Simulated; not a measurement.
# KC4: a trial structure relaxed

The task: take a trial cell of KC4 to zero force and stress.

Method: DFT PBE, scalar-relativistic, plane waves, PAW.

## Step 1: The structure to begin with

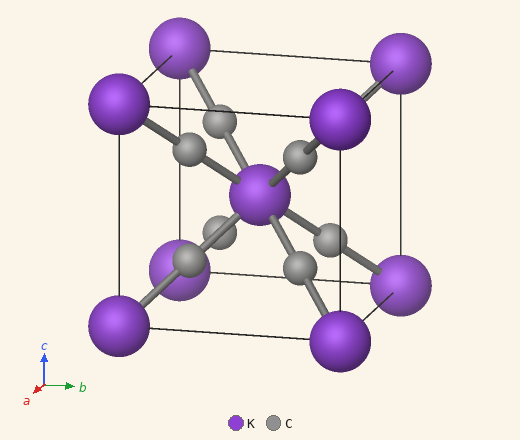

Start, viewed slightly off an axis; potassium purple, carbon grey. Atoms on the faces are drawn again on the opposite ones. The cell drawn here is the conventional one.

Structure file:

```xyz
5
Lattice="-2.7760 2.7760 2.7760 2.7760 -2.7760 2.7760 2.7760 2.7760 -2.7760" Properties=species:S:1:pos:R:3 pbc="T T T"
K     0.0000    0.0000    0.0000
C     1.3880    1.3880   -1.3880
C     1.3880   -1.3880    1.3880
C    -1.3880    1.3880    1.3880
C     1.3880    1.3880    1.3880
```

The cell is invented: species swapped into a database cell of MnGa4 (Im-3m, No. 229), with K on the Mn sites and C on the Ga sites. Lengths come from tabulated atomic sizes and are only a guess.

## Step 2: The guess as it stands, on a coarse mesh

Input file input.yaml:

```yaml
crystal:
  lattice:
    - [-2.77599174, 2.77599174, 2.77599174]
    - [2.77599174, -2.77599174, 2.77599174]
    - [2.77599174, 2.77599174, -2.77599174]
  atoms:
    - { symbol: K, position: [0.0, 0.0, 0.0] }
    - { symbol: C, position: [0.0, 0.0, 0.5] }
    - { symbol: C, position: [0.0, 0.5, 0.0] }
    - { symbol: C, position: [0.5, 0.0, 0.0] }
    - { symbol: C, position: [0.5, 0.5, 0.5] }
basis:
  ecutwfc: 420
kpoints:
  mp_grid: { grid: [4, 4, 4] }
hamiltonian:
  xc: pbe
scf:
  occupations: { method: gaussian, width: 0.1 }
  lower_state_search: "off"
output:
  forces: true
  stress: true
  eigenvalues: true
```

The run is started by

```console
$ dft run input.yaml --threads 1 --pin off --max-ram 2048MiB --backend cpu --events-out ev --progress --plain --runs-dir out
```

The program printed, cut to the lines that bear on the results:

```text
Warning: RAYON_NUM_THREADS=1 ignored (pool sized by the plan → 1); use --threads N
[...]
Pseudopotentials: kind: paw
Pseudopotential: K, paw, valence charge 9, recommended cutoff 420 eV (normal), K.paw
Pseudopotential: C, paw, valence charge 4, recommended cutoff 420 eV (normal), C.paw
Functional definition: PBE
[...]
Crystal: 5 atoms, lattice volume = 85.569 Å³
Basis set: ecut = 420 eV, 1721 PW (Γ), exchange–correlation on 72×72×72 points (8 copies of the dense FFT grid, shifted against one another)
Bands: 18, of which v1, the nominal top of the filled ones, is band 13 counted from 1 (12 counted from 0)
Symmetry: 48 space group operations
Space group: Im-3m (ITA 229), of the structure as read, at distance tolerance 4.4e-5 Å
[...]
Fermi energy:    2.473294 eV
[...]
--- Forces (eV/Å), atoms counted from 1 ---
  atom   1  K     -0.00000000     0.00000000     0.00000000
  atom   2  C      0.00000000    -0.00000000    -0.00000000
  atom   3  C      0.00000000    -0.00000000     0.00000000
  atom   4  C     -0.00000000    -0.00000000     0.00000000
  atom   5  C      0.00000000    -0.00000000    -0.00000000
[...]
--- Stress (GPa, compression-positive) ---
       -2.360836      -0.000000      -0.000000
       -0.000000      -2.360836      -0.000000
       -0.000000       0.000000      -2.360836
  P = ⅓ Tr σ = -2.3608 GPa (-23.608 kbar)
--- Band table (eV; the first three rows and the last of 8) ---
  k-point 0: bands = ["-25.5476", "-9.5933", "-9.5933", "-9.5933", "-7.6997", "-5.1050", "-5.1050", "-5.1050", "1.2462", "1.2462", "1.2462", "2.4265", "2.4265", "2.4265", "4.9878", "4.9878", "4.9878", "5.2473"]
[...]
```

Run time: 1.1 s. Hardware: 1 thread of Arm Neoverse V1, shared host; peak memory 0.3 GiB.

Read-out: pressure -2.4 GPa, largest force 0.00 eV/Å, gap on this mesh none (metal). The relaxation goes to the converged mesh at once.

## Step 3: Spin check on a coarse mesh

Input file input.yaml:

```yaml
crystal:
  lattice:
    - [-2.77599174, 2.77599174, 2.77599174]
    - [2.77599174, -2.77599174, 2.77599174]
    - [2.77599174, 2.77599174, -2.77599174]
  atoms:
    - { symbol: K, position: [0.0, 0.0, 0.0] }
    - { symbol: C, position: [0.0, 0.0, 0.5], spin: 1.0 }
    - { symbol: C, position: [0.0, 0.5, 0.0], spin: 1.0 }
    - { symbol: C, position: [0.5, 0.0, 0.0], spin: 1.0 }
    - { symbol: C, position: [0.5, 0.5, 0.5], spin: 1.0 }
basis:
  ecutwfc: 420
kpoints:
  mp_grid: { grid: [4, 4, 4] }
hamiltonian:
  xc: pbe
scf:
  occupations: { method: gaussian, width: 0.1 }
  lower_state_search: "off"
output:
  forces: true
  stress: true
  eigenvalues: true
  populations: true
magnetization:
  spin_polarized: true
```

The run is started by

```console
$ dft run input.yaml --threads 1 --pin off --max-ram 2048MiB --backend cpu --events-out ev --progress --plain --runs-dir out
```

The program printed, cut to the lines that bear on the results:

```text
[...]
SCF converged after 21 iterations
Magnetization: 1.1947 μB (13.0974 up, 11.9026 down)
Absolute magnetization: 1.1949 μB (∫|ρ↑−ρ↓|, with the PAW one-centre terms)
Spin contamination: 0.0164 ħ² per cell (⟨S²⟩ above its minimum at these occupations)
[...]
        0.000000      -2.061363       0.000000
        0.000000      -0.000000      -2.061363
  P = ⅓ Tr σ = -2.0614 GPa (-20.614 kbar)
--- Band table (eV; the first three rows and the last of 16) ---
[... band rows left out ...]
[...]
--- Löwdin populations: 5 sites ---
  site symbol       q [e]    m [muB]
     0      K      8.1047     0.0489
     1      C      4.1877     0.2810
     2      C      4.1877     0.2810
     3      C      4.1877     0.2810
     4      C      4.1877     0.2810
  spilling = 0.005777 (of n_electrons = 25.000000)
```

Run time: 5.3 s. Hardware: 1 thread of Arm Neoverse V1, shared host; peak memory 0.32 GiB.

Site by site:

| atom | moment in the atom's sphere (μB) | Löwdin electrons |
| --- | --- | --- |
| K1 | 0.08 | 8.10 |
| C2 | 0.21 | 4.19 |
| C3 | 0.21 | 4.19 |
| C4 | 0.21 | 4.19 |
| C5 | 0.21 | 4.19 |

The same cell is solved with trial moments on C. The largest site moment that stays is 0.21 μB and the cell's total 1.19 μB. The workflow keeps spin only above 0.25 μB on a site, so the next run goes without spin, although a moment survived, so a magnetic state may lie a little lower.

(Continued in part 2 of 3.)
